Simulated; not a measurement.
## The substitutional impurity Cl_C in SiC (F-43m) at charge −1

Aim: the structure, spin and electronic states of Cl_C in SiC (F-43m) with charge −1. The model is a cell of 54 host atoms with 1 C taken out and 1 Cl put in.

Main program and level: unnamed code; plane-wave PAW DFT, r2SCAN; relaxation and single points of a defect supercell at fixed charge in a uniform background.

## (1) Set-up

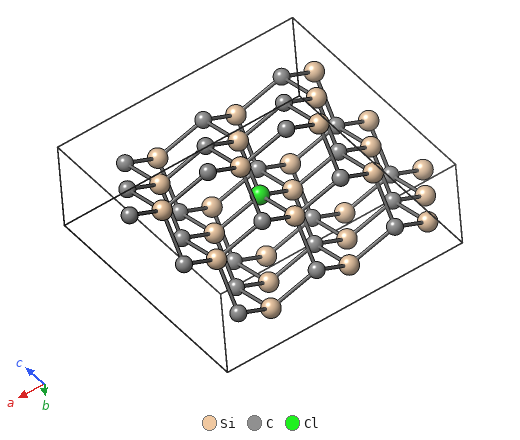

The cell as given, from a free direction (silicon light orange, carbon grey, chlorine green).

The cell holds 54 atoms: 27 Si, 26 C and 1 Cl. Cell: a = 9.242 Å, b = 9.242 Å, c = 9.242 Å, α = 60.0°, β = 60.0°, γ = 60.0°. It derives from SiC (space group F-43m). Nearest the centre at fractional (0.417, 0.417, 0.417): Cl28 at 0.00 Å, Si29 at 1.89 Å, Si33 at 1.89 Å, Si45 at 1.89 Å, Si27 at 1.89 Å, C46 at 3.08 Å, C34 at 3.08 Å, C16 at 3.08 Å. The cell carries charge −1.

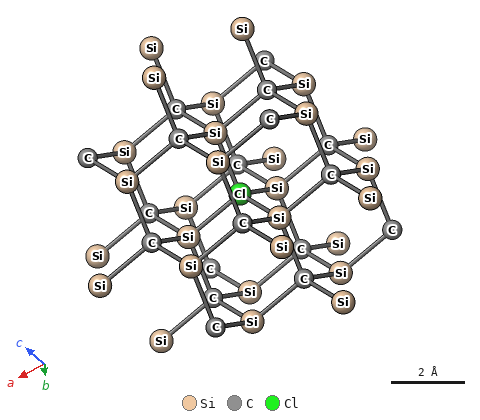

The atoms within 5 Å of the centre.

Screening for the image-charge correction: ε∞ = 7.06, ε0 = 10.43, computed on the host (DFPT, PBEsol, on the r2SCAN cell), and a cell off the functional's own equilibrium shifts the ionic part.

The cell's shortest repeat is 9.2 Å.

## (2) Geometry, r2SCAN

Random displacements of about 0.05 Å break the site symmetry at the start, so that the relaxation can reach a distorted minimum if there is one. Forces are taken on a 2×2×2 shifted mesh. The cell holds 1 electron more than the neutral one, with a uniform background that keeps it neutral on the whole.

The input, qm1.relax/input.yaml:

```yaml
crystal:
  lattice:
    - [0.0, 6.53488873, 6.53488873]
    - [6.53488873, 0.0, 6.53488873]
    - [6.53488873, 6.53488873, 0.0]
  atoms:
    - { symbol: Si, position: [0.0, 0.0, 0.0] }
    - { symbol: C, position: [0.08333333, 0.08333333, 0.08333333] }
    - { symbol: Si, position: [0.0, 0.0, 0.33333333] }
    - { symbol: C, position: [0.08333333, 0.08333333, 0.41666667] }
    - { symbol: Si, position: [0.0, 0.0, 0.66666667] }
    - { symbol: C, position: [0.08333333, 0.08333333, 0.75] }
    - { symbol: Si, position: [0.0, 0.33333333, 0.0] }
    - { symbol: C, position: [0.08333333, 0.41666667, 0.08333333] }
    - { symbol: Si, position: [0.0, 0.33333333, 0.33333333] }
    - { symbol: C, position: [0.08333333, 0.41666667, 0.41666667] }
    - { symbol: Si, position: [0.0, 0.33333333, 0.66666667] }
    - { symbol: C, position: [0.08333333, 0.41666667, 0.75] }
    - { symbol: Si, position: [0.0, 0.66666667, 0.0] }
    - { symbol: C, position: [0.08333333, 0.75, 0.08333333] }
    - { symbol: Si, position: [0.0, 0.66666667, 0.33333333] }
    - { symbol: C, position: [0.08333333, 0.75, 0.41666667] }
    - { symbol: Si, position: [0.0, 0.66666667, 0.66666667] }
    - { symbol: C, position: [0.08333333, 0.75, 0.75] }
    - { symbol: Si, position: [0.33333333, 0.0, 0.0] }
    - { symbol: C, position: [0.41666667, 0.08333333, 0.08333333] }
    - { symbol: Si, position: [0.33333333, 0.0, 0.33333333] }
    - { symbol: C, position: [0.41666667, 0.08333333, 0.41666667] }
    - { symbol: Si, position: [0.33333333, 0.0, 0.66666667] }
    - { symbol: C, position: [0.41666667, 0.08333333, 0.75] }
    - { symbol: Si, position: [0.33333333, 0.33333333, 0.0] }
    - { symbol: C, position: [0.41666667, 0.41666667, 0.08333333] }
    - { symbol: Si, position: [0.33333333, 0.33333333, 0.33333333] }
    - { symbol: Cl, position: [0.41666667, 0.41666667, 0.41666667] }
    - { symbol: Si, position: [0.33333333, 0.33333333, 0.66666667] }
    - { symbol: C, position: [0.41666667, 0.41666667, 0.75] }
    - { symbol: Si, position: [0.33333333, 0.66666667, 0.0] }
    - { symbol: C, position: [0.41666667, 0.75, 0.08333333] }
    - { symbol: Si, position: [0.33333333, 0.66666667, 0.33333333] }
    - { symbol: C, position: [0.41666667, 0.75, 0.41666667] }
    - { symbol: Si, position: [0.33333333, 0.66666667, 0.66666667] }
    - { symbol: C, position: [0.41666667, 0.75, 0.75] }
    - { symbol: Si, position: [0.66666667, 0.0, 0.0] }
    - { symbol: C, position: [0.75, 0.08333333, 0.08333333] }
    - { symbol: Si, position: [0.66666667, 0.0, 0.33333333] }
    - { symbol: C, position: [0.75, 0.08333333, 0.41666667] }
    - { symbol: Si, position: [0.66666667, 0.0, 0.66666667] }
    - { symbol: C, position: [0.75, 0.08333333, 0.75] }
    - { symbol: Si, position: [0.66666667, 0.33333333, 0.0] }
    - { symbol: C, position: [0.75, 0.41666667, 0.08333333] }
    - { symbol: Si, position: [0.66666667, 0.33333333, 0.33333333] }
    - { symbol: C, position: [0.75, 0.41666667, 0.41666667] }
    - { symbol: Si, position: [0.66666667, 0.33333333, 0.66666667] }
    - { symbol: C, position: [0.75, 0.41666667, 0.75] }
    - { symbol: Si, position: [0.66666667, 0.66666667, 0.0] }
    - { symbol: C, position: [0.75, 0.75, 0.08333333] }
    - { symbol: Si, position: [0.66666667, 0.66666667, 0.33333333] }
    - { symbol: C, position: [0.75, 0.75, 0.41666667] }
    - { symbol: Si, position: [0.66666667, 0.66666667, 0.66666667] }
    - { symbol: C, position: [0.75, 0.75, 0.75] }
  host:
    repeats: [3, 3, 3]
    atoms:
      - { symbol: Si, position: [0.0, 0.0, 0.0] }
      - { symbol: C, position: [0.25, 0.25, 0.25] }
total_charge: -1
basis:
  ecutwfc: 500
  xc_grid: 2
hamiltonian:
  xc: r2scan
  pseudopotentials: { kind: paw, paw: { folder: soft_1 } }
kpoints:
  mp_grid: { grid: [2, 2, 2], shift: [0.5, 0.5, 0.5] }
scf:
  occupations: { method: fixed }
  max_iter: 100
output:
  forces: true
  charged_corrections:
    epsilon: 7.06
    static_epsilon: 10.43
    defect_position: [0.416667, 0.416667, 0.416667]
relax:
  f_tol: 0.02
  max_steps: 80
  random_displacement: { amplitude: 0.05, seed: 7174 }
checkpoint:
  write: "../qm1.relax.run"
  compress: false
  write_wavefunctions: true
  write_every: 100000
```

Run with:

```sh
$ dft run input.yaml --threads 4 --pin off --max-ram 7536MiB --backend cpu --events-out ev --progress --plain --runs-dir out
```

Numbers of over 12 decimals in the logs are rounded to 6 here.

The log of the run:

```text
[... repeated set-up lines and file paths are left out, and long positions are rounded to six places ...]
Engine: dft, x86_64-unknown-linux-gnu
Pseudopotentials: kind: paw
Pseudopotential: Si, paw, valence charge 4, recommended cutoff 500 eV (meta_gga), soft_1/Si.paw
Pseudopotential: C, paw, valence charge 4, recommended cutoff 500 eV (meta_gga), soft_1/C.paw
Pseudopotential: Cl, paw, valence charge 7, recommended cutoff 500 eV (meta_gga), soft_1/Cl.paw
Functional definition: r2SCAN
  parameter k0 = 0.174
  parameter k1 = 0.065
  parameter a1 = 4.9479
  exchange = r2scan_x(k0 = k0, k1 = k1, a1 = a1)
  correlation = r2scan_c
Crystal: 54 atoms, lattice volume = 558.142 Å³
Basis set: ecut = 500 eV, 14163 PW (Γ), exchange–correlation on 144×144×144 points (8 copies of the dense FFT grid, shifted against one another)
Bands: 164, of which v1, the nominal top of the filled ones, is band 110 counted from 1 (109 counted from 0)
Symmetry: 1 space group operations
k-points: 4 of 8 (time reversal used)
Non-local potential: Si, projectors of the file, l = 0: 2, l = 1: 2, l = 2: 1
Non-local potential: C, projectors of the file, l = 0: 2, l = 1: 2, l = 2: 1
Non-local potential: Cl, projectors of the file, l = 0: 2, l = 1: 2, l = 2: 1
PAW form: soft (Blöchl's): semilocal exchange-correlation on the pseudo side does not see the compensation charge
PAW frozen core: Si, regenerated for the run's functional (the file was generated under x = pbe(κ = 0.804, μ = 0.219515), c = pbe(β = 0.066725))
PAW frozen core: C, regenerated for the run's functional (the file was generated under x = pbe(κ = 0.804, μ = 0.219515), c = pbe(β = 0.066725))
PAW frozen core: Cl, regenerated for the run's functional (the file was generated under x = pbe(κ = 0.804, μ = 0.219515), c = pbe(β = 0.066725))
PAW one-centre angular grid: Si, 302 points (default); XC on 160 Gauss nodes
PAW one-centre angular grid: C, 302 points (default); XC on 219 of its mesh's 2255 points in the sphere
PAW one-centre angular grid: Cl, 302 points (default); XC on 160 Gauss nodes
Initial density: superposition of atomic densities (chi_scale 0.1, normalization cell, long waves kept (reshape's long-wave potential 0.23 eV rms))
Initial wavefunctions: pseudopotential atomic-orbital guess
Functional: x = r2scan, c = r2scan; τ floored in thin density (d = 2e-4 eV/Å³)
SCF iter   1: F=—  HF=-24908.229122 eV  |F-HF|=—  |Δ(HF+E_count)|=         —  Δρ=1.34e-1  dr2=1.61e2  dr2_τ=1.39e1  ethr=3.10e-3  ⟨swp⟩=5.0  Hψ=2290  notcnv=0  defer=200
preconditioner: auto → Resta (q_TF=auto, 2.336 Å⁻¹)  ε∞=3.9  [insulator: Δε(μ)=0.030 eV  Ē_g=13.666 eV  n_scr=112 (ndim 8)  ℏωp=23.3 eV  f_vac=0.000  ε∞_Penn≈3.9]
SCF iter   2: F=—  HF=-24870.628506 eV  |F-HF|=—  |Δ(HF+E_count)|=    3.76e1  Δρ=4.88e-2  dr2=1.24e1  dr2_τ=1.73e0  ethr=3.10e-3  ⟨swp⟩=6.8  Hψ=1890  notcnv=0  defer=207
SCF iter   3: F=—  HF=-24870.855691 eV  |F-HF|=—  |Δ(HF+E_count)|=   2.27e-1  Δρ=2.09e-2  dr2=1.58e0  dr2_τ=3.93e-2  ethr=3.10e-3  ⟨swp⟩=3.0  Hψ=1006  notcnv=0  defer=207
SCF iter   4: F=—  HF=-24871.249671 eV  |F-HF|=—  |Δ(HF+E_count)|=   3.94e-1  Δρ=3.26e-3  dr2=1.01e-1  dr2_τ=5.42e-3  ethr=7.17e-4  ⟨swp⟩=3.5  Hψ=915  notcnv=0  defer=208
SCF iter   5: F=—  HF=-24871.249907 eV  |F-HF|=—  |Δ(HF+E_count)|=   2.36e-4  Δρ=8.15e-4  dr2=4.37e-3  dr2_τ=3.55e-4  ethr=4.57e-5  ⟨swp⟩=4.8  Hψ=743  notcnv=0  defer=208
SCF iter   6: F=—  HF=-24871.250566 eV  |F-HF|=—  |Δ(HF+E_count)|=   6.59e-4  Δρ=2.96e-4  dr2=9.89e-4  dr2_τ=1.04e-4  ethr=1.99e-6  ⟨swp⟩=4.5  Hψ=1128  notcnv=0  defer=208
SCF iter   7: F=—  HF=-24871.250469 eV  |F-HF|=—  |Δ(HF+E_count)|=   9.66e-5  Δρ=8.64e-5  dr2=5.23e-5  dr2_τ=2.36e-6  ethr=4.49e-7  ⟨swp⟩=3.0  Hψ=901  notcnv=0  defer=208
SCF iter   8: F=-24871.250474 eV  HF=-24871.250476 eV  |F-HF|=1.54e-6  |Δ(HF+E_count)|=   6.25e-6  Δρ=2.02e-5  dr2=3.31e-6  dr2_τ=2.52e-7  ethr=4.55e-9  ⟨swp⟩=7.8  Hψ=2324  notcnv=0
SCF 1 converged in 8 iterations: F = -24871.250474 eV  dr2 = 3.31e-6
  greatest PAW one-centre occupation: 0.922 electrons in one spin orbital (limit 2), on the Cl atom at site 27 (counted from 0), in its partial waves of l = 0
relax step   1: F+E_penalty+E_count = -24871.25047409 eV  Δ(F+E_penalty+E_count) = +0.000e0 eV  max|allowed force component| = 5.975e0 eV/Å  Δτ_max = 0.0000 Å  (8 SCF iters, dr2 threshold 1.00e-5 eV, accepted)
[... the SCF cycles and remarks between the steps are left out from here to the last step ...]
relax step   2: F+E_penalty+E_count = -24876.12450559 eV  Δ(F+E_penalty+E_count) = -4.874e0 eV  max|allowed force component| = 3.262e0 eV/Å  Δτ_max = 0.1848 Å  (7 SCF iters, dr2 threshold 1.00e-4 eV, accepted)
relax step   3: F+E_penalty+E_count = -24878.87676814 eV  Δ(F+E_penalty+E_count) = -2.752e0 eV  max|allowed force component| = 1.844e0 eV/Å  Δτ_max = 0.1956 Å  (7 SCF iters, dr2 threshold 1.00e-4 eV, accepted)
relax step   4: F+E_penalty+E_count = -24879.51705761 eV  Δ(F+E_penalty+E_count) = -6.403e-1 eV  max|allowed force component| = 7.370e-1 eV/Å  Δτ_max = 0.1893 Å  (6 SCF iters, dr2 threshold 1.00e-4 eV, accepted)
relax step   5: F+E_penalty+E_count = -24879.70109996 eV  Δ(F+E_penalty+E_count) = -1.840e-1 eV  max|allowed force component| = 6.123e-1 eV/Å  Δτ_max = 0.0744 Å  (5 SCF iters, dr2 threshold 8.67e-5 eV, accepted)
relax step   6: F+E_penalty+E_count = -24879.77739685 eV  Δ(F+E_penalty+E_count) = -7.630e-2 eV  max|allowed force component| = 9.266e-1 eV/Å  Δτ_max = 0.1953 Å  (6 SCF iters, dr2 threshold 5.99e-5 eV, accepted)
relax step   7: F+E_penalty+E_count = -24879.88275423 eV  Δ(F+E_penalty+E_count) = -1.054e-1 eV  max|allowed force component| = 3.247e-1 eV/Å  Δτ_max = 0.1377 Å  (5 SCF iters, dr2 threshold 1.00e-4 eV, accepted)
relax step   8: F+E_penalty+E_count = -24879.90856803 eV  Δ(F+E_penalty+E_count) = -2.581e-2 eV  max|allowed force component| = 8.068e-2 eV/Å  Δτ_max = 0.0366 Å  (5 SCF iters, dr2 threshold 1.30e-5 eV, accepted)
relax step   9: F+E_penalty+E_count = -24879.91055353 eV  Δ(F+E_penalty+E_count) = -1.986e-3 eV  max|allowed force component| = 3.449e-2 eV/Å  Δτ_max = 0.0114 Å  (5 SCF iters, dr2 threshold 4.07e-7 eV, accepted)
SCF iter   1: F=—  HF=-24879.911077 eV  |F-HF|=—  |Δ(HF+E_count)|=         —  Δρ=1.36e-4  dr2=1.28e-4  dr2_τ=6.89e-5  ethr=5.79e-7  ⟨swp⟩=5.0  Hψ=1320  notcnv=0  defer=208
SCF iter   2: F=—  HF=-24879.911086 eV  |F-HF|=—  |Δ(HF+E_count)|=   9.43e-6  Δρ=7.04e-5  dr2=2.83e-5  dr2_τ=4.26e-7  ethr=5.82e-8  ⟨swp⟩=2.0  Hψ=1128  notcnv=0  defer=203
SCF iter   3: F=—  HF=-24879.910853 eV  |F-HF|=—  |Δ(HF+E_count)|=   2.33e-4  Δρ=1.51e-5  dr2=1.13e-6  dr2_τ=9.91e-8  ethr=1.29e-8  ⟨swp⟩=2.0  Hψ=900  notcnv=0  defer=196
SCF iter   4: F=-24879.910853 eV  HF=-24879.910853 eV  |F-HF|=7.69e-9  |Δ(HF+E_count)|=   2.35e-7  Δρ=3.62e-6  dr2=7.03e-8  dr2_τ=4.84e-9  ethr=4.55e-11  ⟨swp⟩=4.0  Hψ=2409  notcnv=0
SCF 10 converged in 4 iterations: F = -24879.910853 eV  dr2 = 7.03e-8
relax step  10: F+E_penalty+E_count = -24879.91085322 eV  Δ(F+E_penalty+E_count) = -2.997e-4 eV  max|allowed force component| = 6.578e-3 eV/Å  Δτ_max = 0.0027 Å  (4 SCF iters, accepted)
NSCF: frozen V_eff on 4 k-points
the band table was solved once a step of the walk had ended and its energy, with any forces and stress, was formed, with the checks that follow a solve (3853 applications of the Hamiltonian). They found nothing against the state; [...]
iter 1 solved again at ethr=3.20e-11 eV; its pass at ethr=3.10e-3 eV (dr2=7.05e-8 eV) is discarded
SCF iter   1: F=—  HF=-24879.910853 eV  |F-HF|=—  |Δ(HF+E_count)|=         —  Δρ=3.62e-6  dr2=7.04e-8  dr2_τ=4.85e-9  ethr=3.20e-11  ⟨swp⟩=1.0  Hψ=1828  notcnv=0
SCF iter   2: F=-24879.910853 eV  HF=-24879.910853 eV  |F-HF|=8.58e-9  |Δ(HF+E_count)|=   1.30e-8  Δρ=2.19e-6  dr2=2.31e-8  dr2_τ=5.45e-10  ethr=3.20e-11  ⟨swp⟩=4.0  Hψ=1559  notcnv=0
SCF 11 converged in 2 iterations: F = -24879.910853 eV  dr2 = 2.31e-8
NSCF: frozen V_eff on 4 k-points
the band table was solved once a step of the walk had ended and its energy, with any forces and stress, was formed, with the checks that follow a solve (2476 applications of the Hamiltonian). They found nothing against the state; [...]
SCF converged after 2 iterations
Free energy (F): -24879.910853 eV
Harris-Foulkes:  -24879.910853 eV  (|F-HF|=8.58e-9)
Internal energy: -24879.910853 eV  (E = F + TS)
E sigma→0 (E₀):  -24879.910853 eV
Fermi energy:    11.819346 eV
--- Per-component energies (eV) ---
  E_band       = 721.948000
  E_kinetic    = 3721.484566
  E_local      = -2617.599856  (includes V_loc(G=0)·N_el)
  E_nonlocal   = 1203.238284
  E_hartree    = 892.382969
  E_xc         = -2814.983757
  E_vxc        = -3272.900170  (∫ρ·V_xc dr)
  E_paw        = -17305.730472  (= ΣΔE_a)
  E_vpaw       = -250.091928  (= ΣTr[D̂ρ^β])
  E_aug_tail   = 0.000408  (compensation charges beyond the density's cutoff)
  E_vtau       = 153.050373  (kinetic-family band-sum trace: ∫τ·v_τ [+ j·A + Jᵃ·Aᵃ] dr)
  E_ewald      = -7955.858775
  E_core_change = -2.844221  (= ΣΔE_core)
  E_smearing   = -0.000000  (= −TS)
  E_closure    = 0.000000  (closes the sum)
  E_deformation_potential = -18.252681  (in the stress; not in F)
  Σ components = -24879.910853   (vs F -24879.910853, Δ=0.00e0)
--- Forces (eV/Å), atoms counted from 1 ---
  atom   1  Si    -0.00128036    -0.00123051    -0.00060491
  atom   2  C     -0.00122434     0.00059621    -0.00096502
  [... 9 atoms left out ...]
  atom  12  C     -0.00223527     0.00312751     0.00220716
  [... 3 atoms left out ...]
  atom  16  C     -0.00285262     0.00239169    -0.00122407
  [... 10 atoms left out ...]
  atom  27  Si     0.00661696     0.00096196     0.00407648
  atom  28  Cl     0.00014891    -0.00034925     0.00083165
  atom  29  Si     0.00247258    -0.00064576     0.00205366
  atom  30  C     -0.00449186    -0.00464551     0.00030451
  [... 2 atoms left out ...]
  atom  33  Si     0.00004141     0.00051181    -0.00094406
  atom  34  C     -0.00203550    -0.00184549    -0.00158423
  [... 10 atoms left out ...]
  atom  45  Si     0.00295915     0.00228200     0.00202416
  atom  46  C     -0.00039557    -0.00505777    -0.00388796
  [... 8 atoms left out ...]
  max |Σ_I F_I| component: 8.85e-4 eV/Å
--- Charged-cell corrections in eV (Makov–Payne, q = -1.000 e, ε = 10.430) ---
  F (periodic)     = -24879.910853  (uncorrected; the corrections below are reported, never added to it)
  E_corr1          = +0.242156  (monopole, q²α_M/2εL)
  F Makov-Payne    = -24879.668697  (F + E_corr1; no measured alignment; for a localised charge, not one spread in a band: unchecked)
  no potential alignment in this run, which stands beside a crystal: run the host's input off dft write-host-input, and read the two finished runs by dft place-levels (neither reads a slab, a wire or a sheet, whose cell leaves a vacuum)
--- Band table (eV) ---
  k-point 0: bands = ["-9.1859", "-6.5013", "-5.5063", "-4.9340", [... 156 left out ...] "18.3441", "18.3517", "18.4237", "18.5046"]
  k-point 1: bands = ["-9.1819", "-6.2303", "-5.8254", "-5.4606", [... 156 left out ...] "18.1222", "18.1704", "18.3094", "18.3356"]
  [... further k-points left out ...]
--- Relaxed structure (10 steps of the walk, 10 accepted, 0 SCFs on fresh bases) ---
  F+E_penalty+E_count = -24879.91085322 eV   max|allowed force component| = 6.578e-3 eV/Å
  atoms:
    - { symbol: Si, position: [-0.000170, 0.000709, -0.001237] }
    - { symbol: C, position: [0.080435, 0.087244, 0.079365] }
    [... 9 atoms left out ...]
    - { symbol: C, position: [0.083160, 0.417111, 0.749348] }
    [... 3 atoms left out ...]
    - { symbol: C, position: [0.076570, 0.748769, 0.420361] }
    [... 10 atoms left out ...]
    - { symbol: Si, position: [0.303868, 0.302606, 0.302781] }
    - { symbol: Cl, position: [0.416508, 0.417965, 0.415430] }
    - { symbol: Si, position: [0.322569, 0.318798, 0.706756] }
    - { symbol: C, position: [0.417313, 0.416175, 0.752791] }
    [... 2 atoms left out ...]
    - { symbol: Si, position: [0.304999, 0.754276, 0.303914] }
    - { symbol: C, position: [0.420270, 0.750585, 0.419197] }
    [... 10 atoms left out ...]
    - { symbol: Si, position: [0.707840, 0.318808, 0.321477] }
    - { symbol: C, position: [0.753876, 0.416174, 0.416234] }
    [... 8 atoms left out ...]
```

Run time: 87 s. Hardware: 4 threads of Intel Xeon 6975P-C (Granite Rapids), shared host; peak memory 2.9 GiB; 5.5 min of CPU time.

Relaxation path:

| step | energy less that of the first step (eV) | largest force component (eV/Å) |
| --- | --- | --- |
| 1 | 0.0000 | 5.9754 |
| 2 | -4.8740 | 3.2618 |
| 3 | -7.6263 | 1.8441 |
| 4 | -8.2666 | 0.7370 |
| 5 | -8.4506 | 0.6123 |
| 6 | -8.5269 | 0.9266 |
| 7 | -8.6323 | 0.3247 |
| 8 | -8.6581 | 0.0807 |
| 9 | -8.6601 | 0.0345 |
| 10 | -8.6604 | 0.0066 |

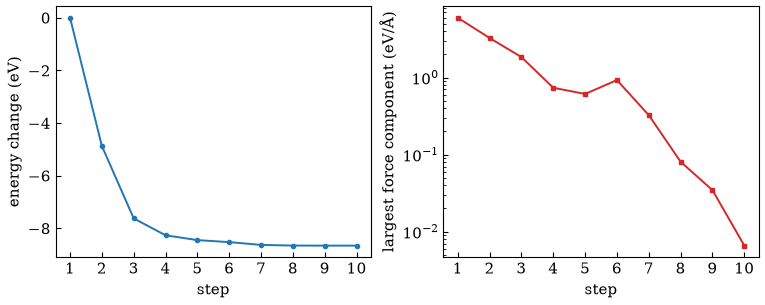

Energy and largest force along the relaxation.

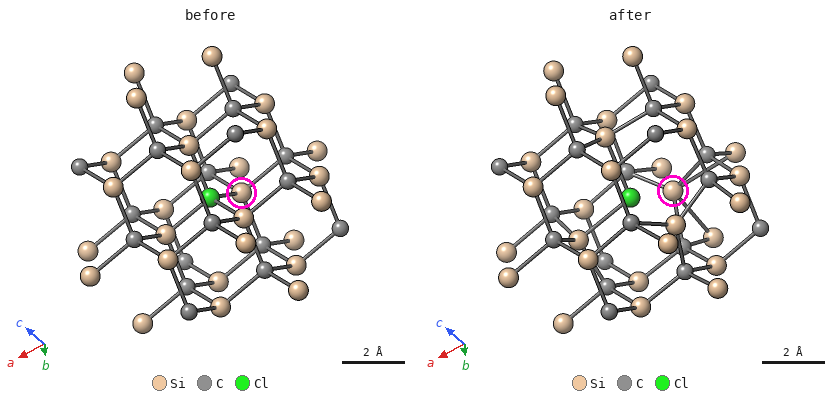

Before and after: the atoms that start within 5 Å of the centre. Si27, which moves most, is ringed if it is among them.

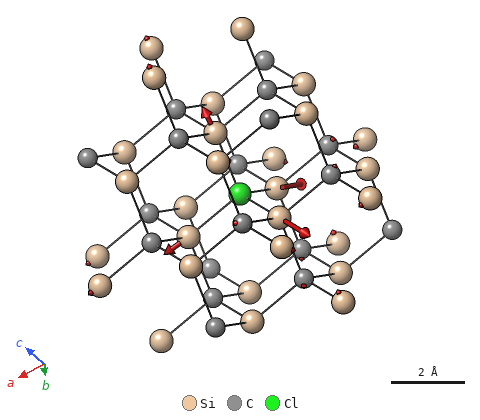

Displacements in the relaxation from the typed sites near the centre, exaggerated, the mean shift taken out; the longest in the cell stands for 0.68 Å.

The atoms that moved most (Å, from the sites as typed, ahead of the random displacement, the mean shift of all atoms taken out):

| atom | dx | dy | dz | length |
| --- | --- | --- | --- | --- |
| Si27 | -0.397 | -0.386 | -0.397 | 0.681 |
| Si33 | 0.384 | -0.371 | 0.384 | 0.658 |
| Si45 | -0.169 | 0.198 | 0.171 | 0.311 |
| Si29 | 0.171 | 0.198 | -0.169 | 0.311 |
| Si9 | -0.051 | 0.050 | 0.044 | 0.084 |
| Si25 | 0.044 | 0.050 | -0.051 | 0.084 |
| Si19 | 0.042 | 0.045 | -0.040 | 0.074 |
| Si3 | -0.039 | 0.045 | 0.042 | 0.073 |

The largest force component ends at 0.0066 eV/Å, within the tolerance of 0.02 eV/Å. The energy fell by 8.66 eV, counted from the randomly displaced start.

Neighbours of Cl28 at the end:

| atom | distance (Å) |
| --- | --- |
| Si29 | 2.198 |
| Si45 | 2.198 |
| Si33 | 2.538 |
| Si27 | 2.571 |
| C44 | 3.083 |
| C12 | 3.083 |
| C32 | 3.100 |
| C16 | 3.100 |
| C10 | 3.107 |
| C26 | 3.107 |
| C34 | 3.109 |
| C30 | 3.113 |
| C46 | 3.113 |
| C22 | 3.113 |
| C40 | 3.116 |
| C24 | 3.116 |

Among the bonds that opened: Si27–Cl28 1.89 to 2.57 Å.

Among the atoms that came to bonding distance: Si33–Si3 2.51 Å (from 3.08); Si33–Si19 2.51 Å (from 3.08); Si33–Si21 2.57 Å (from 3.08).

(Continued in part 2 of 2.)

[Logs are printed without paths, hosts, clocks, repeated set-up lines and the standing remarks that a program may print on its own settings, such as how far it seeks lower states.]

[Hosts, paths, dates, database ids (printed as entryN), source tags and the programs' standing remarks are cut or masked in the printed files.]

[A defect's name tells the site on which it was built; relaxed atoms can leave that site.]

[For some hosts the program warned that the k-mesh of the response run may be too coarse for force constants and the static dielectric constant; such warnings are not shown here.]
